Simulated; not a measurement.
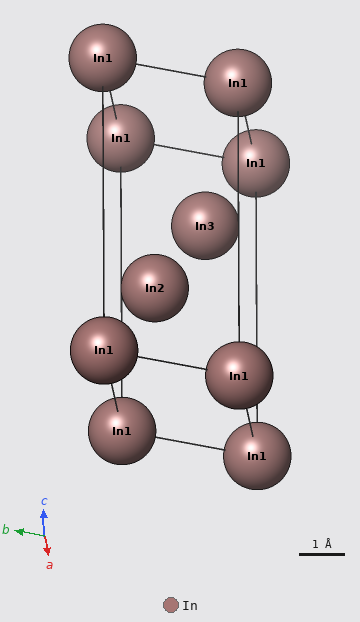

**Figure 1.** The structure as given in the input (spheres-only view of the reduced cell, seen at an oblique angle; atoms are numbered from 1 in the order of the input).

# What a change does: single-point calculation on In

System: In (P-1, 3 atoms in the cell).
Method of run 1: DFT LDA, scalar-relativistic, plane waves, PAW, no spin polarisation.

The structure derives from a Materials Project entry. Text and figures count atoms from 1; the logs count them from 0 in places.

## Input file, run 1
```yaml
crystal:
  lattice:
    - [5.6027586657, 0.0012831703, -0.0835399419]
    - [0.0018146768, 7.9206401565, 0.2433653363]
    - [-2.8260058939, 0.050087067, 1.6989964161]
  atoms:
    - { symbol: In, position: [0.0, 0.0, 0.0] }
    - { symbol: In, position: [0.3333333333, 0.6666666667, 0.0] }
    - { symbol: In, position: [0.6666666667, 0.3333333333, 0.0] }
basis:
  ecutwfc: 420
kpoints:
  mp_grid: { grid: [6, 5, 21] }
hamiltonian:
  xc: lda
scf:
  occupations: { method: gaussian, width: 0.1 }
output:
  forces: true
  stress: true
  eigenvalues: true
  write_density: true
  write_potential: true
  elf: true
  volumetric_format: npy
```

Command:
```bash
dft run input.yaml --threads 8 --pin off --max-ram 20480MiB --backend cpu --events-out ev --progress --plain --runs-dir out
```

Hardware: 8 threads of Arm Neoverse V1, 24 GiB of memory available, shared host.

## Output, shortened to warnings, some set-up lines, iterations and results (run 1)
```
Basis set: ecut = 420 eV, 1461 PW (Γ)
Symmetry: 6 space group operations
k-points: 316 of 630
Initial density: superposition of atomic densities (neutral atoms: chi_scale 0, normalization atom), corrected by the library's trained network
[...]
SCF iter   1: F=—  HF=-16371.498455 eV  |F-HF|=—  |Δ(HF+E_count)|=         —  Δρ=7.70e-3  dr2=2.43e-2  ethr=1.77e-3  ⟨swp⟩=5.6  Hψ=35026  notcnv=0
SCF iter   2: F=—  HF=-16371.487668 eV  |F-HF|=—  |Δ(HF+E_count)|=   1.08e-2  Δρ=3.18e-3  dr2=4.01e-3  ethr=6.23e-5  ⟨swp⟩=2.4  Hψ=16211  notcnv=0  defer=1
SCF iter   3: F=—  HF=-16371.486234 eV  |F-HF|=—  |Δ(HF+E_count)|=   1.43e-3  Δρ=3.65e-4  dr2=6.13e-5  ethr=1.03e-5  ⟨swp⟩=2.0  Hψ=12167  notcnv=0  defer=1
SCF iter   4: F=—  HF=-16371.486231 eV  |F-HF|=—  |Δ(HF+E_count)|=   3.24e-6  Δρ=1.18e-4  dr2=5.73e-6  ethr=1.57e-7  ⟨swp⟩=3.0  Hψ=13795  notcnv=0  defer=1
SCF iter   5: F=—  HF=-16371.486230 eV  |F-HF|=—  |Δ(HF+E_count)|=   9.49e-7  Δρ=4.27e-5  dr2=1.06e-6  ethr=1.47e-8  ⟨swp⟩=2.0  Hψ=13443  notcnv=0  defer=1
SCF iter   6: F=-16371.486230 eV  HF=-16371.486230 eV  |F-HF|=1.58e-8  |Δ(HF+E_count)|=   4.98e-7  Δρ=4.85e-6  dr2=2.13e-8  ethr=2.56e-10  ⟨swp⟩=9.1  Hψ=56236  notcnv=0
SCF 1 converged in 6 iterations: F = -16371.486230 eV  dr2 = 2.13e-8
SCF converged after 6 iterations
Free energy (F): -16371.486230 eV
Harris-Foulkes:  -16371.486230 eV  (|F-HF|=1.58e-8)
Internal energy: -16371.480041 eV  (E = F + TS)
E sigma→0 (E₀):  -16371.483135 eV
Entropy (-TS):   -0.006189 eV (-2.063 meV/atom)
Fermi energy:    10.846281 eV
--- Per-component energies (eV) ---
  E_band       = -47.667338
  E_kinetic    = 728.628102
  E_local      = -3112.826566  (includes V_loc(G=0)·N_el)
  E_nonlocal   = 1107.648572
  E_hartree    = 1216.479260
  E_xc         = -643.628598
  E_vxc        = -306.629550  (∫ρ·V_xc dr)
  E_paw        = -12038.392978  (= ΣΔE_a)
  E_vpaw       = -897.436960  (= ΣTr[D̂ρ^β])
  E_aug_tail   = 0.000076  (compensation charges beyond the density's cutoff)
  E_ewald      = -3630.241517
  E_core_change = 0.853609  (= ΣΔE_core)
  E_smearing   = -0.006189  (= −TS)
  E_closure    = -0.000000  (closes the sum)
  Σ components = -16371.486230   (vs F -16371.486230, Δ=0.00e0)
--- Forces (eV/Å), atoms counted from 1 ---
  atom   1  In     0.00000000     0.00000000     0.00000000
  atom   2  In     0.00000000     0.00000000     0.00000000
  atom   3  In    -0.00000000     0.00000000     0.00000000
  max |Σ_I F_I| component: 7.25e-25 eV/Å
--- Stress (GPa, compression-positive) ---
        0.416321      -0.288960      -0.057879
       -0.288960       0.217535       0.024713
       -0.057879       0.024713      -0.001166
  P = ⅓ Tr σ = 0.2109 GPa (2.109 kbar)
```

The input of run 2 differs as follows (lines with − go, lines with + come):
```diff
+  convergence: { dr2_threshold: 1.0e-11 }
-  write_density: true
-  write_potential: true
-  elf: true
-  volumetric_format: npy
```

Predict how the results change.

Both reach the same energy, so the change doesn't alter the result. The SCF takes 8 iterations against 6.

## Output, shortened to warnings, some set-up lines, iterations and results (run 2)
```
Basis set: ecut = 420 eV, 1461 PW (Γ)
Symmetry: 6 space group operations
k-points: 316 of 630
Initial density: superposition of atomic densities (neutral atoms: chi_scale 0, normalization atom), corrected by the library's trained network
[...]
SCF iter   1: F=—  HF=-16371.498455 eV  |F-HF|=—  |Δ(HF+E_count)|=         —  Δρ=7.70e-3  dr2=2.43e-2  ethr=1.77e-3  ⟨swp⟩=5.6  Hψ=35026  notcnv=0
SCF iter   2: F=—  HF=-16371.487668 eV  |F-HF|=—  |Δ(HF+E_count)|=   1.08e-2  Δρ=3.18e-3  dr2=4.01e-3  ethr=6.23e-5  ⟨swp⟩=2.4  Hψ=16211  notcnv=0  defer=1
SCF iter   3: F=—  HF=-16371.486234 eV  |F-HF|=—  |Δ(HF+E_count)|=   1.43e-3  Δρ=3.65e-4  dr2=6.13e-5  ethr=1.03e-5  ⟨swp⟩=2.0  Hψ=12167  notcnv=0  defer=1
SCF iter   4: F=—  HF=-16371.486236 eV  |F-HF|=—  |Δ(HF+E_count)|=   2.00e-6  Δρ=1.18e-4  dr2=5.73e-6  ethr=1.57e-7  ⟨swp⟩=3.0  Hψ=13795  notcnv=0  defer=1
SCF iter   5: F=—  HF=-16371.486231 eV  |F-HF|=—  |Δ(HF+E_count)|=   5.29e-6  Δρ=4.26e-5  dr2=1.06e-6  ethr=1.47e-8  ⟨swp⟩=2.0  Hψ=13447  notcnv=0  defer=1
SCF iter   6: F=—  HF=-16371.486230 eV  |F-HF|=—  |Δ(HF+E_count)|=   1.40e-6  Δρ=4.78e-6  dr2=2.06e-8  ethr=2.71e-9  ⟨swp⟩=2.1  Hψ=12750  notcnv=0  defer=1
SCF iter   7: F=—  HF=-16371.486230 eV  |F-HF|=—  |Δ(HF+E_count)|=   8.46e-9  Δρ=1.04e-6  dr2=8.87e-10  ethr=5.28e-11  ⟨swp⟩=2.1  Hψ=13375  notcnv=0  defer=1
SCF iter   8: F=-16371.486230 eV  HF=-16371.486230 eV  |F-HF|=1.46e-11  |Δ(HF+E_count)|=  4.22e-10  Δρ=9.28e-8  dr2=8.42e-12  ethr=1.00e-12  ⟨swp⟩=6.2  Hψ=39460  notcnv=0
SCF 1 converged in 8 iterations: F = -16371.486230 eV  dr2 = 8.42e-12
SCF converged after 8 iterations
Free energy (F): -16371.486230 eV
Harris-Foulkes:  -16371.486230 eV  (|F-HF|=1.46e-11)
Internal energy: -16371.480041 eV  (E = F + TS)
E sigma→0 (E₀):  -16371.483135 eV
Entropy (-TS):   -0.006189 eV (-2.063 meV/atom)
Fermi energy:    10.846305 eV
--- Per-component energies (eV) ---
  E_band       = -47.662557
  E_kinetic    = 728.628586
  E_local      = -3112.820889  (includes V_loc(G=0)·N_el)
  E_nonlocal   = 1107.645376
  E_hartree    = 1216.475061
  E_xc         = -643.628861
  E_vxc        = -306.629916  (∫ρ·V_xc dr)
  E_paw        = -12038.391481  (= ΣΔE_a)
  E_vpaw       = -897.435810  (= ΣTr[D̂ρ^β])
  E_aug_tail   = 0.000076  (compensation charges beyond the density's cutoff)
  E_ewald      = -3630.241517
  E_core_change = 0.853609  (= ΣΔE_core)
  E_smearing   = -0.006189  (= −TS)
  E_closure    = -0.000000  (closes the sum)
  Σ components = -16371.486230   (vs F -16371.486230, Δ=0.00e0)
--- Forces (eV/Å), atoms counted from 1 ---
  atom   1  In     0.00000000     0.00000000     0.00000000
  atom   2  In     0.00000000     0.00000000     0.00000000
  atom   3  In    -0.00000000     0.00000000    -0.00000000
  max |Σ_I F_I| component: 1.78e-24 eV/Å
--- Stress (GPa, compression-positive) ---
        0.416214      -0.288957      -0.057901
       -0.288957       0.217480       0.024702
       -0.057901       0.024702      -0.001282
  P = ⅓ Tr σ = 0.2108 GPa (2.108 kbar)
```

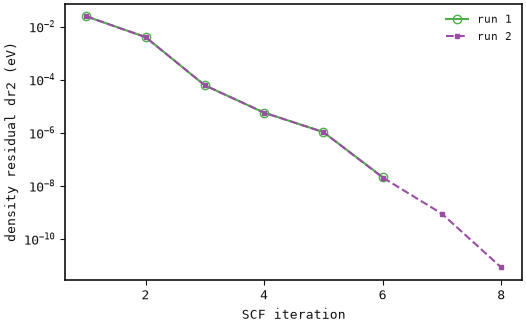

**Figure 2.** Convergence of the two runs: density residual dr2 against the SCF iteration. Run 1 takes 6 iterations in all, and run 2 takes 8.

## The two runs side by side

| quantity | run 1 | run 2 |
| --- | --- | --- |
| outcome | converged | converged |
| free energy per atom (eV) | −5457.1621 | −5457.1621 |
| energy per atom, smearing taken to zero (eV) | −5457.1610 | −5457.1610 |
| gap on the mesh (eV) | 0.00 | 0.00 |
| pressure (GPa) | 0.21 | 0.21 |
| largest force (eV/Å) | 0.000 | 0.000 |
| SCF iterations | 6 | 8 |
| irreducible k-points | 316 | 316 |
| plane waves at Γ | 1461 | 1461 |
| wall time (shared host) | 7.2 s | 6.3 s |
